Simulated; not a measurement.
# Direct or indirect: ZnH2O2 sheet (P-3m1)

```xyz
5
Lattice="3.2379 0.0000 0.0000 -1.6189 2.8041 0.0000 0.0000 0.0000 18.9900" Properties=species:S:1:pos:R:3 pbc="T T T"
Zn    0.0000    1.8694    9.4950
O     0.0000    0.0000   10.5227
O     1.6189    0.9347    8.4673
H     0.0000    0.0000   11.4898
H     1.6189    0.9347    7.5002
```

Method: PBE, independent particles, without spin-orbit coupling, line width 0.05 eV (Gaussian). The band structure gives a fundamental gap of 2.37 eV. The spectrum of vertical transitions near the edge:

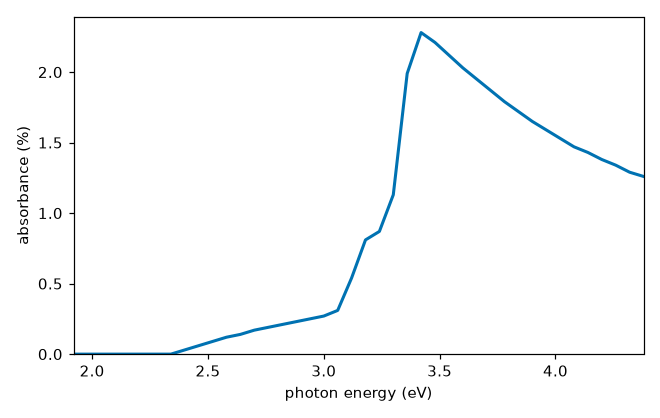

Q: Is the gap direct or indirect, and about where do vertical transitions set in?

A: Direct: the band path has its least direct gap at the fundamental one, 2.37 eV, and the curves rise from there. Lines are broadened by 0.05 eV, which spreads the edge. Along the first axis the transitions at the gap are weak, so the curve there climbs slowly.

Cells made by substitution are models, which may or may not match a known phase.

Wall times of the underlying runs (PBE, ZnH2O2, 5 atoms, k-mesh 9×9×1, cutoff 420 eV), all on 4 threads of AMD EPYC 9R45 (Zen 5), shared host:

| run | dense mesh | wall time |
| --- | --- | --- |
| cell relaxation | – | 3.6 s |
| SCF and bands | – | 0.82 s |
| SCF and optical response | 15×15×1 | 6.2 s |

[Logs are printed without paths, hosts, clocks, repeated set-up lines and the standing remarks that a program may print on its own settings, such as how far it seeks lower states.]
